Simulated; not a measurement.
## AlAs (F-43m): modes against uniaxial strain along [110]

Wanted: the shifts of the zone-centre modes of AlAs (F-43m) with strain.

Main program and level: unnamed code; DFT PBE, scalar-relativistic, plane waves, PAW; PAW set soft_1.

## (1) The structure

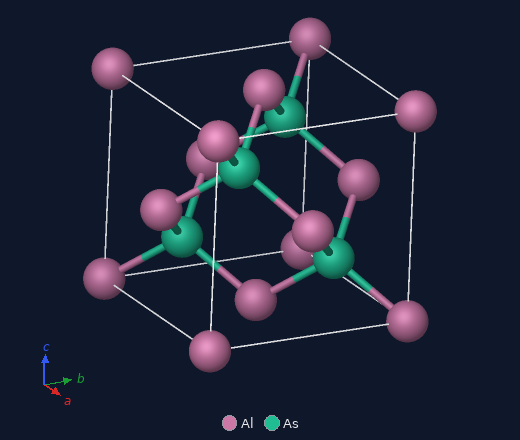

The starting structure, seen slightly off an axis (aluminium pink, arsenic teal). This picture shows the conventional cell, with its axes. Bonds to atoms that aren't drawn are left out. Some periodic images of atoms are drawn too.

As a file:

```cif
data_structure
_symmetry_space_group_name_H-M 'F-43m'
_symmetry_Int_Tables_number 216
_cell_length_a 5.6608
_cell_length_b 5.6608
_cell_length_c 5.6608
_cell_angle_alpha 90.000
_cell_angle_beta 90.000
_cell_angle_gamma 90.000
_cell_volume 181.40
loop_
_atom_site_label
_atom_site_type_symbol
_atom_site_symmetry_multiplicity
_atom_site_Wyckoff_symbol
_atom_site_fract_x
_atom_site_fract_y
_atom_site_fract_z
_atom_site_occupancy
Al1 Al 4 a 0.00000 0.00000 0.00000 1
As1 As 4 c 0.25000 0.25000 0.25000 1
```

## (2) Relaxation

Harmonic phonons are second derivatives at a point where the forces vanish, and they are wanted at zero stress, so atoms and cell are relaxed first.

Input file input.yaml:

```yaml
crystal:
  lattice:
    - [0.0, 2.8304, 2.8304]
    - [2.8304, 0.0, 2.8304]
    - [2.8304, 2.8304, 0.0]
  atoms:
    - { symbol: Al, position: [0.0, 0.0, 0.0] }
    - { symbol: As, position: [0.75, 0.75, 0.75] }
kpoints:
  mp_grid: { grid: [8, 8, 8] }
hamiltonian:
  xc: pbe
  pseudopotentials: { kind: paw, paw: { folder: soft_1 } }
scf:
  occupations: { method: gaussian, width: 0.02 }
output:
  forces: true
  stress: true
  eigenvalues: true
relax:
  adjacent_minimum: "off"
  f_tol: 0.005
  max_steps: 80
  cell: { stress_tol: 0.05 }
```

The run is started by

```sh
$ dft run input.yaml --threads 4 --pin off --max-ram 10240MiB --backend cpu --events-out ev --progress --plain --runs-dir out
```

Numbers of over 12 decimals in the logs are rounded to 6 here.

The program printed:

```text
Engine: dft, aarch64-unknown-linux-gnu
Pseudopotentials: kind: paw
Pseudopotential: Al, paw, valence charge 3, recommended cutoff 420 eV (normal), soft_1/Al.paw
Pseudopotential: As, paw, valence charge 15, recommended cutoff 420 eV (normal), soft_1/As.paw
Functional definition: PBE
  parameter kappa = 0.804
  parameter beta = 0.066725
  exchange = pbe_x(kappa = kappa, mu = beta*pi^2/3)
  correlation = pbe_c(beta = beta)
Crystal: 2 atoms, lattice volume = 45.350 Å³
Basis set: ecut = 420 eV, 893 PW (Γ), exchange–correlation on 54×54×54 points (8 copies of the dense FFT grid, shifted against one another)
Bands: 13, of which v1, the nominal top of the filled ones, is band 9 counted from 1 (8 counted from 0)
Symmetry: 24 space group operations
Space group: F-43m (ITA 216), of the structure as read, at distance tolerance 3.6e-5 Å
k-points: 29 of 512 (time reversal used)
Non-local potential: Al, projectors of the file, l = 0: 2, l = 1: 2, l = 2: 1
Non-local potential: As, projectors of the file, l = 0: 2, l = 1: 2, l = 2: 3, l = 3: 1
PAW form: soft (Blöchl's): semilocal exchange-correlation on the pseudo side does not see the compensation charge
PAW one-centre angular grid: Al, 110 points (default); XC on 64 Gauss nodes
PAW one-centre angular grid: As, 590 points (default); XC on 64 Gauss nodes
Initial density: superposition of atomic densities (chi_scale 0.1, normalization cell, long waves kept (reshape's long-wave potential 0.00 eV rms))
Initial wavefunctions: pseudopotential atomic-orbital guess
Functional: x = pbe(κ = 0.804, μ = 0.219515), c = pbe(β = 0.066725)
SCF iter   1: F=—  HF=-5394.738743 eV  |F-HF|=—  |Δ(HF+E_count)|=         —  Δρ=3.65e-2  dr2=6.77e-1  ethr=3.10e-3  ⟨swp⟩=5.9  Hψ=2308  notcnv=0
preconditioner: auto → none  [insulator: Δε(μ)=1.808 eV  Ē_g=10.102 eV  σ=0.020 eV  W_gap=1.00  n_scr=14 (ndim 8)  ℏωp=15.6 eV  f_vac=0.000  D(μ)=0.00/eV (n_scr^D=0)  ε∞_Penn≈3.4]
SCF iter   2: F=—  HF=-5394.621606 eV  |F-HF|=—  |Δ(HF+E_count)|=   1.17e-1  Δρ=1.68e-2  dr2=9.46e-2  ethr=3.10e-3  ⟨swp⟩=2.1  Hψ=734  notcnv=0
SCF iter   3: F=—  HF=-5394.612699 eV  |F-HF|=—  |Δ(HF+E_count)|=   8.91e-3  Δρ=4.25e-3  dr2=9.41e-3  ethr=5.26e-4  ⟨swp⟩=3.0  Hψ=754  notcnv=0
SCF iter   4: F=—  HF=-5394.609955 eV  |F-HF|=—  |Δ(HF+E_count)|=   2.74e-3  Δρ=8.24e-4  dr2=1.61e-4  ethr=5.23e-5  ⟨swp⟩=2.1  Hψ=757  notcnv=0
SCF iter   5: F=—  HF=-5394.610002 eV  |F-HF|=—  |Δ(HF+E_count)|=   4.76e-5  Δρ=2.01e-4  dr2=7.18e-6  ethr=8.94e-7  ⟨swp⟩=2.6  Hψ=490  notcnv=0
SCF iter   6: F=—  HF=-5394.610025 eV  |F-HF|=—  |Δ(HF+E_count)|=   2.31e-5  Δρ=2.37e-5  dr2=1.27e-7  ethr=3.99e-8  ⟨swp⟩=2.2  Hψ=472  notcnv=0
SCF iter   7: F=-5394.610025 eV  HF=-5394.610025 eV  |F-HF|=1.89e-10  |Δ(HF+E_count)|=   1.87e-7  Δρ=1.76e-6  dr2=1.63e-9  ethr=5.56e-10  ⟨swp⟩=5.1  Hψ=1791  notcnv=0
SCF 1 converged in 7 iterations: F = -5394.610025 eV  dr2 = 1.63e-9
  greatest PAW one-centre occupation: 0.999 electrons in one spin orbital (limit 2), on the As atom at site 1 (counted from 0), in its partial waves of l = 2
relax step   1: F+E_penalty+E_count = -5394.61002543 eV  Δ(F+E_penalty+E_count) = +0.000e0 eV  max|allowed force component| = 9.469e-17 eV/Å  Δτ_max = 0.0000 Å  P = +2.573 GPa  Ω = 45.350 Å³  (7 SCF iters, dr2 threshold 1.00e-7 eV, accepted)
Crystal: 2 atoms, lattice volume = 46.750 Å³
Basis set: ecut = 420 eV, 941 PW (Γ), exchange–correlation on 54×54×54 points (8 copies of the dense FFT grid, shifted against one another)
Initial density: handed on by an earlier stage of this run
Initial wavefunctions: those handed on with the density
iter 1 solved again at ethr=6.61e-6 eV; its pass at ethr=3.10e-3 eV (dr2=1.19e-3 eV) is discarded
SCF iter   1: F=—  HF=-5394.622534 eV  |F-HF|=—  |Δ(HF+E_count)|=         —  Δρ=1.29e-3  dr2=1.18e-3  ethr=6.61e-6  ⟨swp⟩=1.2  Hψ=2710  notcnv=0
preconditioner: auto → none  [insulator: Δε(μ)=1.487 eV  Ē_g=9.755 eV  σ=0.020 eV  W_gap=1.00  n_scr=14 (ndim 8)  ℏωp=15.4 eV  f_vac=0.010  D(μ)=0.00/eV (n_scr^D=0)  ε∞_Penn≈3.5]
SCF iter   2: F=—  HF=-5394.622310 eV  |F-HF|=—  |Δ(HF+E_count)|=   2.25e-4  Δρ=5.63e-4  dr2=1.68e-4  ethr=6.56e-6  ⟨swp⟩=2.2  Hψ=488  notcnv=0
SCF iter   3: F=—  HF=-5394.622317 eV  |F-HF|=—  |Δ(HF+E_count)|=   7.70e-6  Δρ=1.36e-4  dr2=1.64e-5  ethr=9.33e-7  ⟨swp⟩=2.8  Hψ=648  notcnv=0
SCF iter   4: F=—  HF=-5394.622313 eV  |F-HF|=—  |Δ(HF+E_count)|=   4.66e-6  Δρ=4.04e-5  dr2=4.95e-7  ethr=9.10e-8  ⟨swp⟩=2.0  Hψ=638  notcnv=0
SCF iter   5: F=-5394.622313 eV  HF=-5394.622313 eV  |F-HF|=1.35e-8  |Δ(HF+E_count)|=   5.55e-7  Δρ=5.97e-6  dr2=1.15e-8  ethr=1.11e-9  ⟨swp⟩=5.5  Hψ=1752  notcnv=0
SCF 2 converged in 5 iterations: F = -5394.622313 eV  dr2 = 1.15e-8
relax step   2: F+E_penalty+E_count = -5394.62231323 eV  Δ(F+E_penalty+E_count) = -1.229e-2 eV  max|allowed force component| = 2.364e-17 eV/Å  Δτ_max = 0.0000 Å  P = +0.337 GPa  Ω = 46.750 Å³  energy of the carried Pulay correction = -1.723e-4 eV  (5 SCF iters, dr2 threshold 2.00e-7 eV, accepted)
Crystal: 2 atoms, lattice volume = 46.968 Å³
iter 1 solved again at ethr=1.62e-7 eV; its pass at ethr=3.10e-3 eV (dr2=2.92e-5 eV) is discarded
SCF iter   1: F=—  HF=-5394.622521 eV  |F-HF|=—  |Δ(HF+E_count)|=         —  Δρ=1.93e-4  dr2=2.71e-5  ethr=1.62e-7  ⟨swp⟩=2.0  Hψ=2612  notcnv=0
preconditioner: auto → none  [insulator: Δε(μ)=1.502 eV  Ē_g=9.735 eV  σ=0.020 eV  W_gap=1.00  n_scr=14 (ndim 8)  ℏωp=15.3 eV  f_vac=0.007  D(μ)=0.00/eV (n_scr^D=0)  ε∞_Penn≈3.5]
SCF iter   2: F=—  HF=-5394.622529 eV  |F-HF|=—  |Δ(HF+E_count)|=   7.31e-6  Δρ=8.55e-5  dr2=3.92e-6  ethr=1.51e-7  ⟨swp⟩=2.4  Hψ=485  notcnv=0
SCF iter   3: F=—  HF=-5394.622529 eV  |F-HF|=—  |Δ(HF+E_count)|=  9.99e-10  Δρ=2.15e-5  dr2=4.13e-7  ethr=2.18e-8  ⟨swp⟩=3.0  Hψ=651  notcnv=0
SCF iter   4: F=-5394.622529 eV  HF=-5394.622529 eV  |F-HF|=1.13e-8  |Δ(HF+E_count)|=   9.33e-8  Δρ=6.25e-6  dr2=1.21e-8  ethr=1.11e-9  ⟨swp⟩=5.4  Hψ=1854  notcnv=0
SCF 3 converged in 4 iterations: F = -5394.622529 eV  dr2 = 1.21e-8
relax step   3: F+E_penalty+E_count = -5394.62252859 eV  Δ(F+E_penalty+E_count) = -2.154e-4 eV  max|allowed force component| = 1.702e-17 eV/Å  Δτ_max = 0.0000 Å  P = +0.019 GPa  Ω = 46.968 Å³  energy of the carried Pulay correction = -1.987e-4 eV  (4 SCF iters, dr2 threshold 2.00e-7 eV, accepted)
Basis set: ecut = 420 eV, 941 PW (Γ), exchange–correlation on 60×60×60 points (8 copies of the dense FFT grid, shifted against one another)
Initial wavefunctions: pseudopotential atomic-orbital guess (no wavefunctions were taken with the density)
iter 1 solved again at ethr=1.58e-7 eV; its pass at ethr=3.10e-3 eV (dr2=2.84e-5 eV) is discarded
SCF iter   1: F=—  HF=-5394.622765 eV  |F-HF|=—  |Δ(HF+E_count)|=         —  Δρ=2.95e-5  dr2=5.69e-8  ethr=1.58e-7  ⟨swp⟩=3.0  Hψ=3280  notcnv=0
preconditioner: auto → none  [insulator: Δε(μ)=1.504 eV  Ē_g=9.736 eV  σ=0.020 eV  W_gap=1.00  n_scr=14 (ndim 8)  ℏωp=15.3 eV  f_vac=0.006  D(μ)=0.00/eV (n_scr^D=0)  ε∞_Penn≈3.5]
SCF iter   2: F=—  HF=-5394.622758 eV  |F-HF|=—  |Δ(HF+E_count)|=   6.89e-6  Δρ=1.53e-5  dr2=1.71e-8  ethr=3.16e-10  ⟨swp⟩=2.0  Hψ=638  notcnv=0
SCF iter   3: F=—  HF=-5394.622759 eV  |F-HF|=—  |Δ(HF+E_count)|=   1.18e-6  Δρ=3.01e-6  dr2=7.97e-10  ethr=9.48e-11  ⟨swp⟩=2.0  Hψ=493  notcnv=0
SCF iter   4: F=—  HF=-5394.622759 eV  |F-HF|=—  |Δ(HF+E_count)|=   4.64e-8  Δρ=4.57e-7  dr2=6.76e-11  ethr=4.43e-12  ⟨swp⟩=2.0  Hψ=638  notcnv=0
SCF iter   5: F=-5394.622759 eV  HF=-5394.622759 eV  |F-HF|=1.82e-11  |Δ(HF+E_count)|=  5.15e-10  Δρ=1.12e-7  dr2=4.45e-12  ethr=1.00e-12  ⟨swp⟩=5.9  Hψ=1495  notcnv=0
SCF 4 converged in 5 iterations: F = -5394.622759 eV  dr2 = 4.45e-12
relax step   4: F+E_penalty+E_count = -5394.62275946 eV  Δ(F+E_penalty+E_count) = -2.309e-4 eV  max|allowed force component| = 1.944e-17 eV/Å  Δτ_max = 0.0000 Å  P = +0.026 GPa  Ω = 46.968 Å³  stress off target by 2.63e-2 GPa  SCF on the basis re-selected at this cell (its energy is not comparable with the rows above)  (5 SCF iters)
basis re-selected at this cell: Δ(F+E_penalty+E_count) = -2.309e-4 eV, ΔP = +0.008 GPa vs the last step (what re-selecting the basis moved, of the pressure what is left beyond the Pulay correction that the steps carried, after the strain that the cell walked since its last selection, with what the two solves' SCF thresholds leave and, on support functions, any second-order correction that the steps lacked; it is no measure of the basis error at this ecutwfc). The dense FFT grid was sized anew with the basis: this SCF ran on 30×30×30 points, the steps before it on 27×27×27, so part of this shift can come from that change (see relax.cell in the input reference). [rest of the remark cut]
SCF converged after 5 iterations
Free energy (F): -5394.622759 eV
Harris-Foulkes:  -5394.622759 eV  (|F-HF|=1.82e-11)
Internal energy: -5394.622759 eV  (E = F + TS)
E sigma→0 (E₀):  -5394.622759 eV
Fermi energy:    6.492907 eV
--- Per-component energies (eV) ---
  E_band       = -277.010729
  E_kinetic    = 119.970520
  E_local      = -2407.033423  (includes V_loc(G=0)·N_el)
  E_nonlocal   = -383.268800
  E_hartree    = 1305.981454
  E_xc         = -107.892819
  E_vxc        = -102.655823  (∫ρ·V_xc dr)
  E_paw        = -2482.970342  (= ΣΔE_a)
  E_vpaw       = -115.986200  (= ΣTr[D̂ρ^β])
  E_aug_tail   = -0.000006  (compensation charges beyond the density's cutoff)
  E_ewald      = -1439.409344
  E_smearing   = -0.000000  (= −TS)
  E_closure    = 0.000000  (closes the sum)
  Σ components = -5394.622759   (vs F -5394.622759, Δ=0.00e0)
--- Forces (eV/Å), atoms counted from 1 ---
  atom   1  Al    -0.00000000     0.00000000     0.00000000
  atom   2  As     0.00000000    -0.00000000     0.00000000
  max |Σ_I F_I| component: 3.98e-17 eV/Å
--- Stress (GPa, compression-positive) ---
        0.026310      -0.000000      -0.000000
       -0.000000       0.026310       0.000000
       -0.000000       0.000000       0.026310
  P = ⅓ Tr σ = 0.0263 GPa (0.263 kbar)
--- Band table (eV; the first three rows and the last of 29) ---
  k-point 0: bands = [... 5 lower, -5.9283, 5.7412, 5.7412, 5.7412, 7.5226, 9.9837, 9.9837, 9.9837]
  k-point 1: bands = [... 5 lower, -5.7827, 4.3193, 5.5866, 5.5866, 8.3256, 10.2558, 10.2558, 10.3358]
  k-point 2: bands = [... 5 lower, -5.3803, 2.4234, 5.2801, 5.2801, 8.2163, 10.5989, 10.5989, 11.9915]
  k-point 28: bands = [... 5 lower, -4.0507, 0.7578, 2.7043, 3.0433, 10.0573, 11.2086, 11.3266, 11.7675]
--- Relaxed structure (3 steps of the walk, 3 accepted, 1 SCFs on fresh bases) ---
  F+E_penalty+E_count = -5394.62275946 eV   max|allowed force component| = 1.944e-17 eV/Å   (the final SCF, on the basis selected at the relaxed cell)
  cell:  # Å, volume = 46.9683 Å³
    - [0, 2.863684, 2.863684]
    - [2.863684, 0, 2.863684]
    - [2.863684, 2.863684, 0]
  atoms:
    - { symbol: Al, position: [0, 0, 0] }
    - { symbol: As, position: [0.750000, 0.750000, 0.750000] }
```

Elapsed: 2.2 s, on 4 threads of Arm Neoverse V2, shared host; peak memory 0.34 GiB; 7.4 s of CPU time.

Relaxation path:

```
step  energy less that of the first step (eV)  largest force component (eV/Å)  pressure (GPa)  volume (Å³)
   1                                   0.0000                          0.0000            2.57        45.35
   2                                  -0.0123                          0.0000            0.34        46.75
   3                                  -0.0125                          0.0000            0.02        46.97
  4*                                  -0.0127                          0.0000            0.03        46.97
```

Relaxation steps marked * repeat the geometry before them on a plane-wave basis chosen anew for their cell, so energy and pressure can jump there.

Forces are held to the 24 operations that the run works with; a distortion that breaks them can't arise in this run.

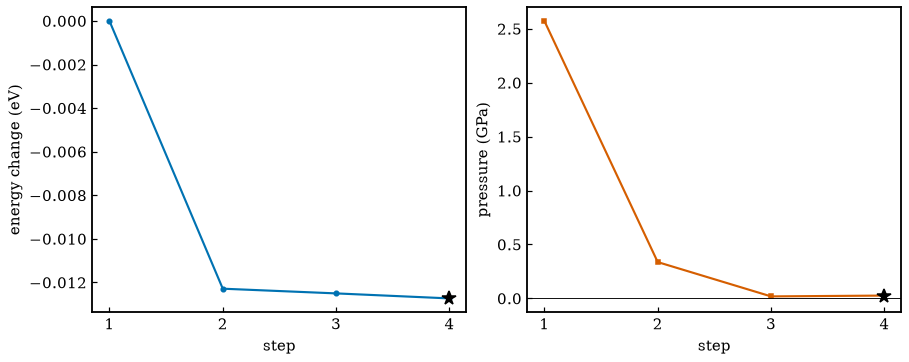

Energy and pressure along the relaxation. Stars mark steps on a basis chosen anew.

```
conventional cell, symmetrised  before  after  change
                         a (Å)   5.661  5.727  +1.2 %
                         b (Å)   5.661  5.727  +1.2 %
                         c (Å)   5.661  5.727  +1.2 %
              volume (Å³/atom)   22.67  23.48  +3.6 %
```

The relaxed structure:

```xyz
2
Lattice="0.0000 2.8637 2.8637 2.8637 0.0000 2.8637 2.8637 2.8637 0.0000" Properties=species:S:1:pos:R:3 pbc="T T T"
Al    0.0000    0.0000    0.0000
As    4.2955    4.2955    4.2955
```

This step gave:

| Item | Value |
| --- | --- |
| pressure | 0.02631 GPa |
| gap on the k-mesh | 1.503 eV |
| volume per atom | 23.48 Å³ |

In this step the volume went from 22.67 to 23.48 Å³/atom.

## (3) Tight relaxation

A first tight relaxation and response on 8×8×8 k points, not shown, drew a warning on the mesh, so the tight relaxation is repeated on 12×12×12 points.

input.yaml, the sections that differ from step 2:

```yaml
crystal:
  lattice:
    - [0.0, 2.8640192811, 2.8640192811]
    - [2.8640192811, 0.0, 2.8640192811]
    - [2.8640192811, 2.8640192811, 0.0]
  atoms:
    - { symbol: Al, position: [0.0, 0.0, 0.0] }
    - { symbol: As, position: [0.75, 0.75, 0.75] }
kpoints:
  mp_grid: { grid: [12, 12, 12] }
scf:
  occupations: { method: fixed }
relax:
  adjacent_minimum: "off"
  f_tol: 0.001
  max_steps: 60
  cell: { stress_tol: 0.01 }
# hamiltonian, output: as in step 2
```

The program printed:

```text
[...]
Crystal: 2 atoms, lattice volume = 46.985 Å³
Basis set: ecut = 420 eV, 941 PW (Γ), exchange–correlation on 60×60×60 points (8 copies of the dense FFT grid, shifted against one another)
Bands: 13, of which v1, the nominal top of the filled ones, is band 9 counted from 1 (8 counted from 0)
Symmetry: 24 space group operations
[...]
k-points: 72 of 1728 (time reversal used)
[...]
k-point 71: bands = [... 5 lower, -4.0550, 0.7545, 2.7011, 3.0400, 10.0528, 11.2024, 11.3213, 11.7629]
--- Relaxed structure (1 steps of the walk, 1 accepted, 1 SCFs on fresh bases) ---
[...]
cell:  # Å, volume = 46.9848 Å³
    - [0.0, 2.8640192811, 2.8640192811]
    - [2.8640192811, 0.0, 2.8640192811]
    - [2.8640192811, 2.8640192811, 0.0]
  atoms:
    - { symbol: Al, position: [0.0, 0.0, 0.0] }
    - { symbol: As, position: [0.750000, 0.750000, 0.750000] }
[key lines of the parts left out:]
SCF converged after 6 iterations
Free energy (F): -5394.624367 eV
Fermi energy:    5.736434 eV
P = ⅓ Tr σ = 0.0062 GPa (0.062 kbar)
```

The job ended after 2.5 s (4 threads; peak memory 0.38 GiB).

Little changed from the start: no atom moved by 0.005 Å and no cell edge by 0.1 %.

Numbers from this step:

- pressure: 0.006168 GPa
- gap on the k-mesh: 1.505 eV
- volume per atom: 23.49 Å³

The forces vanish by symmetry and the pressure is 0.006 GPa, within the tolerances set. The cell now holds 23.49 Å³/atom.

[end of part 1 of 3]

[Logs are printed without paths, hosts, clocks, repeated set-up lines and the standing remarks that a program may print on its own settings, such as how far it seeks lower states.]

[Hosts, paths, dates, database ids (printed as entryN), source tags and the programs' standing remarks are cut or masked in the printed files.]
